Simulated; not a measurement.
**In2O3: single-point calculation**

The run: single-point calculation of In2O3 (R-3c, 10 atoms in the cell). Method and program: DFT PBE, scalar-relativistic, plane waves, PAW, no spin polarisation.

The structure derives from a Materials Project entry. Figures and captions count atoms from 1; the log counts them from 0 in places.

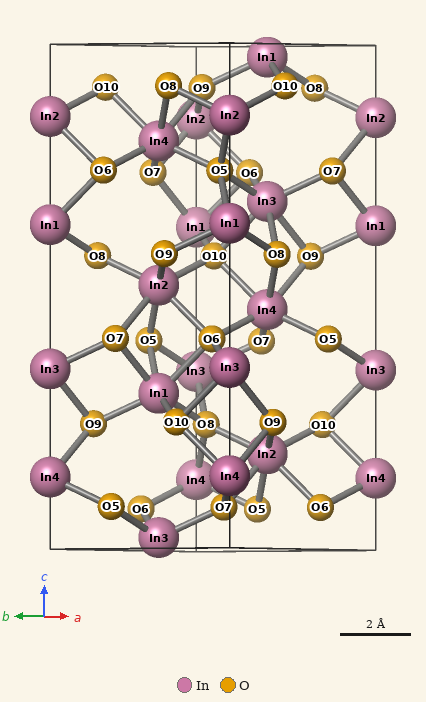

Fig. 1: The input geometry (ball-and-stick view of the cell 3 times as large as that of the calculation, set on its symmetry axes, seen at an oblique angle; atoms are numbered from 1 in the order of the input). An atom can appear more than once, as a periodic image. Near neighbours in the periodic cell (some may lie outside the picture): In has 6 O at 2.13 to 2.26 Å; O has 4 In at 2.13 to 2.26 Å.

Key numbers:

| quantity | value |
| --- | --- |
| outcome | converged |
| space group (tolerance 0.01 Å) | R-3c (167) |
| electrons treated | 88 |
| free energy | −25796.3876 eV |
| Fermi energy | 9.357 eV |
| gap on the k-point mesh | 1.19 eV |
| pressure | 5.45 GPa |
| largest force (length of the vector) | 0.083 eV/Å |
| hardware | 8 threads of Arm Neoverse V1, 24 GiB of memory available, shared host |
| wall time | 3.5 s (CPU time 20 s) |
| peak memory | 0.7 GiB |

The cell is under a pressure of 5.4 GPa at this level, so it is not at its equilibrium volume.

Input:
```yaml
crystal:
  lattice:
    - [2.7581043173, 1.59239227, 4.8636867567]
    - [-2.7581043173, 1.59239227, 4.8636867567]
    - [0.0, -3.18478454, 4.8636867567]
  atoms:
    - { symbol: In, position: [0.642884, 0.642884, 0.642884] }
    - { symbol: In, position: [0.857116, 0.857116, 0.857116] }
    - { symbol: In, position: [0.357116, 0.357116, 0.357116] }
    - { symbol: In, position: [0.142884, 0.142884, 0.142884] }
    - { symbol: O, position: [0.0464953, 0.75, 0.4535047] }
    - { symbol: O, position: [0.75, 0.4535047, 0.0464953] }
    - { symbol: O, position: [0.4535047, 0.0464953, 0.75] }
    - { symbol: O, position: [0.9535047, 0.25, 0.5464953] }
    - { symbol: O, position: [0.5464953, 0.9535047, 0.25] }
    - { symbol: O, position: [0.25, 0.5464953, 0.9535047] }
basis:
  ecutwfc: 420
kpoints:
  mp_grid: { grid: [6, 6, 6] }
hamiltonian:
  xc: pbe
scf:
  occupations: { method: gaussian, width: 0.1 }
output:
  forces: true
  stress: true
  eigenvalues: true
```

Run as:
```bash
dft run input.yaml --threads 8 --pin off --max-ram 16384MiB --backend cpu --events-out ev --progress --plain --runs-dir out
```

What the program printed:
```
Engine: dft, aarch64-unknown-linux-gnu
Pseudopotentials: kind: paw
Pseudopotential: In, paw, valence charge 13, recommended cutoff 420 eV (normal), In.paw
Pseudopotential: O, paw, valence charge 6, recommended cutoff 420 eV (normal), O.paw
Functional definition: PBE
  parameter kappa = 0.804
  parameter beta = 0.06672455060314922
  exchange = pbe_x(kappa = kappa, mu = beta*pi^2/3)
  correlation = pbe_c(beta = beta)
Crystal: 10 atoms, lattice volume = 128.167 Å³
Basis set: ecut = 420 eV, 2519 PW (Γ), exchange–correlation on 80×80×80 points (8 copies of the dense FFT grid, shifted against one another)
Bands: 54, of which v1, the nominal top of the filled ones, is band 44 counted from 1 (43 counted from 0)
Symmetry: 12 space group operations
Space group: R-3c (ITA 167), of the structure as read, at distance tolerance 5.0e-5 Å
k-points: 32 of 216
Non-local potential: In, projectors of the file, l = 0: 2, l = 1: 2, l = 2: 2, l = 3: 2
Non-local potential: O, projectors of the file, l = 0: 2, l = 1: 2, l = 2: 1
PAW form: soft (Blöchl's): semilocal exchange-correlation on the pseudo side does not see the compensation charge
PAW one-centre angular grid: In, 590 points (default); XC on 64 Gauss nodes
PAW one-centre angular grid: O, 110 points (default); XC on 64 Gauss nodes
Initial density: superposition of atomic densities (neutral atoms: chi_scale 0, normalization atom), corrected by the library's trained network
Initial wavefunctions: pseudopotential atomic-orbital guess
Functional: x = pbe(κ = 0.804, μ = 0.2195149727645171), c = pbe(β = 0.06672455060314922)
SCF iter   1: F=—  HF=-25796.386572 eV  |F-HF|=—  |Δ(HF+E_count)|=         —  Δρ=9.89e-4  dr2=5.02e-4  ethr=1.77e-3  ⟨swp⟩=5.9  Hψ=6795  notcnv=0  defer=35
preconditioner: auto → Resta (q_TF=auto, 2.563 Å⁻¹)  ε∞=4.6  [insulator: Δε(μ)=1.184 eV  Ē_g=16.263 eV  σ=0.100 eV  W_gap=1.00  n_scr=32 (ndim 8)  ℏωp=30.8 eV  f_vac=0.023  D(μ)=0.00/eV (n_scr^D=0)  ε∞_Penn≈4.6]
SCF iter   2: F=—  HF=-25796.387178 eV  |F-HF|=—  |Δ(HF+E_count)|=   6.06e-4  Δρ=5.20e-4  dr2=9.43e-5  ethr=5.71e-7  ⟨swp⟩=2.4  Hψ=3546  notcnv=0  defer=43
SCF iter   3: F=—  HF=-25796.387523 eV  |F-HF|=—  |Δ(HF+E_count)|=   3.45e-4  Δρ=2.21e-4  dr2=2.67e-5  ethr=1.07e-7  ⟨swp⟩=2.0  Hψ=2151  notcnv=0  defer=8
automatic band count: iteration 3 solves 52 bands in place of 54: the levels show a gap, and the empty bands left out lie too high to hold charge; the band table lists the bands solved (type scf.n_extra_bands for more)
SCF iter   4: F=—  HF=-25796.387591 eV  |F-HF|=—  |Δ(HF+E_count)|=   6.81e-5  Δρ=3.24e-5  dr2=1.52e-6  ethr=3.03e-8  ⟨swp⟩=2.4  Hψ=2983  notcnv=0  defer=8
SCF iter   5: F=—  HF=-25796.387592 eV  |F-HF|=—  |Δ(HF+E_count)|=   1.20e-6  Δρ=9.33e-6  dr2=1.15e-7  ethr=1.73e-9  ⟨swp⟩=3.0  Hψ=3416  notcnv=0  defer=8
SCF iter   6: F=-25796.387592 eV  HF=-25796.387592 eV  |F-HF|=1.61e-8  |Δ(HF+E_count)|=   1.01e-7  Δρ=3.21e-6  dr2=1.21e-8  ethr=1.14e-10  ⟨swp⟩=8.0  Hψ=6540  notcnv=0
SCF 1 converged in 6 iterations: F = -25796.387592 eV  dr2 = 1.21e-8
  greatest PAW one-centre occupation: 0.990 electrons in one spin orbital (limit 2), on the In atom at site 2 (counted from 0), in its partial waves of l = 2
```

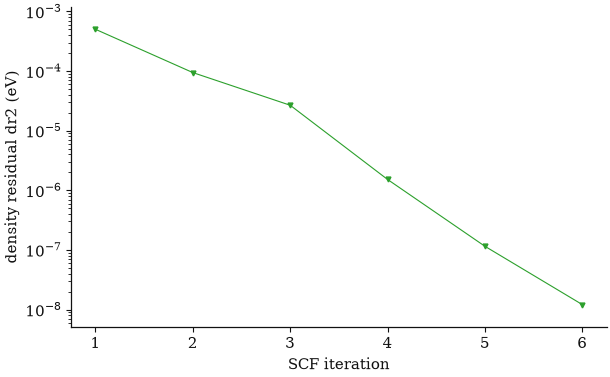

Fig. 2: Convergence of the self-consistent field: density residual dr2 against the SCF iteration. The residual falls at every step.

```
SCF converged after 6 iterations
Free energy (F): -25796.387592 eV
Harris-Foulkes:  -25796.387592 eV  (|F-HF|=1.61e-8)
Internal energy: -25796.387592 eV  (E = F + TS)
E sigma→0 (E₀):  -25796.387592 eV
Fermi energy:    9.357069 eV
--- Per-component energies (eV) ---
  E_band       = 20.649712
  E_kinetic    = 2033.405731
  E_local      = -5922.168509  (includes V_loc(G=0)·N_el)
  E_nonlocal   = 1774.356393
  E_hartree    = 2277.715878
  E_xc         = -1297.965902
  E_vxc        = -956.186029  (∫ρ·V_xc dr)
  E_paw        = -17592.588094  (= ΣΔE_a)
  E_vpaw       = -1464.204478  (= ΣTr[D̂ρ^β])
  E_aug_tail   = 0.014433  (compensation charges beyond the density's cutoff)
  E_ewald      = -7069.157523
  E_smearing   = -0.000000  (= −TS)
  E_closure    = 0.000000  (closes the sum)
  Σ components = -25796.387592   (vs F -25796.387592, Δ=0.00e0)
--- Forces (eV/Å), atoms counted from 1 ---
  atom   1  In     0.00000000     0.00000000    -0.08328686
  atom   2  In     0.00000000    -0.00000000     0.08328686
  atom   3  In    -0.00000000    -0.00000000     0.08328686
  atom   4  In    -0.00000000     0.00000000    -0.08328686
  atom   5  O      0.00337304     0.00584228     0.00000000
  atom   6  O      0.00337304    -0.00584228    -0.00000000
  atom   7  O     -0.00674608     0.00000000     0.00000000
  atom   8  O     -0.00337304    -0.00584228    -0.00000000
  atom   9  O      0.00674608     0.00000000     0.00000000
  atom  10  O     -0.00337304     0.00584228     0.00000000
  max |Σ_I F_I| component: 2.78e-17 eV/Å
--- Stress (GPa, compression-positive) ---
        5.647568       0.000000       0.000000
        0.000000       5.647568      -0.000000
        0.000000      -0.000000       5.045129
  P = ⅓ Tr σ = 5.4468 GPa (54.468 kbar)
--- Band table (eV; the first three rows and the last of 32) ---
  k-point 0: bands = ["-8.7907", "-7.9307", "-7.9307", "-7.7176", "-7.7176", "-7.6326", "-3.5772", "-3.5772", "-3.4351", "-3.4289", "-3.4289", "-3.3019", "-3.2777", "-3.2777", "-3.2380", "-3.2380", "-3.1871", "-3.1871", "-3.0840", "-3.0747", "-3.0747", "-3.0621", "-2.7812", "-2.7812", "-2.0873", "-2.0873", "3.1554", "3.5248", "4.7845", "4.7845", "5.4940", "5.8019", "6.1558", "6.1558", "6.3354", "7.9993", "7.9993", "8.2655", "8.3784", "8.3784", "8.4979", "8.4979", "8.7028", "8.7028", "9.9417", "14.2470", "14.9082", "15.9613", "17.8818", "17.8818", "17.9339", "18.2704"]
  k-point 1: bands = ["-8.7159", "-7.9215", "-7.9160", "-7.7842", "-7.7340", "-7.6588", "-3.5607", "-3.5479", "-3.4570", "-3.4353", "-3.4082", "-3.3184", "-3.2674", "-3.2646", "-3.2557", "-3.2404", "-3.1981", "-3.1843", "-3.0964", "-3.0721", "-3.0703", "-2.9977", "-2.8077", "-2.7663", "-2.1995", "-2.1245", "3.2730", "3.5154", "4.4589", "5.1486", "5.3031", "5.9829", "6.2749", "6.5463", "6.7608", "7.2309", "7.8790", "7.9185", "8.2538", "8.2672", "8.4808", "8.5486", "8.5606", "8.6986", "10.8289", "14.5427", "14.7704", "15.6818", "16.8816", "17.4967", "18.2552", "18.3332"]
  k-point 2: bands = ["-8.5128", "-7.9760", "-7.8879", "-7.8724", "-7.7781", "-7.7230", "-3.5391", "-3.5032", "-3.4485", "-3.4259", "-3.3837", "-3.3382", "-3.3040", "-3.2840", "-3.2485", "-3.2412", "-3.1893", "-3.1664", "-3.1333", "-3.0724", "-3.0655", "-2.9170", "-2.7806", "-2.7214", "-2.4228", "-2.2568", "3.5303", "3.7518", "4.0208", "5.1836", "5.7210", "6.1104", "6.2776", "6.7377", "7.1202", "7.2405", "7.5225", "7.5726", "8.0961", "8.1275", "8.1528", "8.2278", "8.6190", "8.7520", "12.2468", "14.5479", "14.6769", "14.9760", "16.5544", "17.1317", "18.0201", "18.7158"]
  k-point 31: bands = ["-8.2471", "-8.2471", "-7.8268", "-7.8268", "-7.8268", "-7.8268", "-3.4820", "-3.4820", "-3.4629", "-3.4629", "-3.4629", "-3.4629", "-3.3009", "-3.3009", "-3.3009", "-3.3009", "-3.0888", "-3.0888", "-3.0888", "-3.0888", "-2.9771", "-2.9771", "-2.5176", "-2.5176", "-2.5176", "-2.5176", "3.8146", "3.8146", "5.1646", "5.1646", "5.8847", "5.8847", "5.8847", "5.8847", "6.7945", "6.7945", "7.6758", "7.6758", "7.6758", "7.6758", "8.5647", "8.5647", "8.5647", "8.5647", "13.0768", "13.0768", "15.8100", "15.8100", "17.0287", "17.0287", "18.4509", "18.4509"]
```

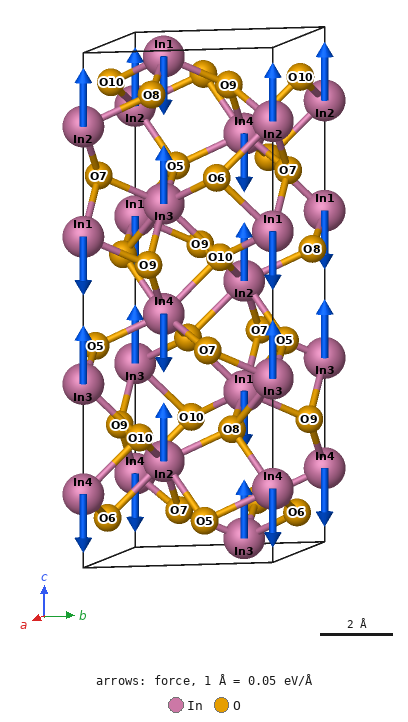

Fig. 3: Forces on the atoms as blue arrows (ball-and-stick view of the cell 3 times as large as that of the calculation, set on its symmetry axes, seen slightly off an axis; atoms are numbered from 1 in the order of the input). The largest act on all 4 In atoms (0.08 eV/Å). The geometry is not a stationary point of this energy.

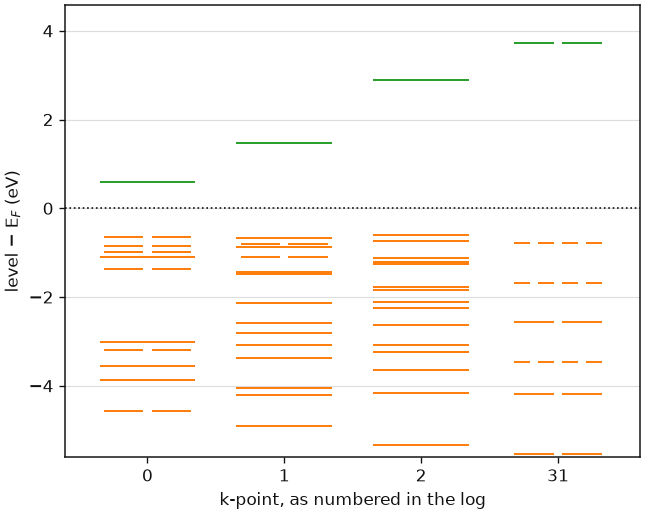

Fig. 4: Kohn–Sham levels near the Fermi level (dotted) at the few k-points that the log prints; levels within 0.02 eV of each other stand side by side. Among these points the highest filled and lowest empty levels are 1.19 eV apart, which is the gap on the mesh.
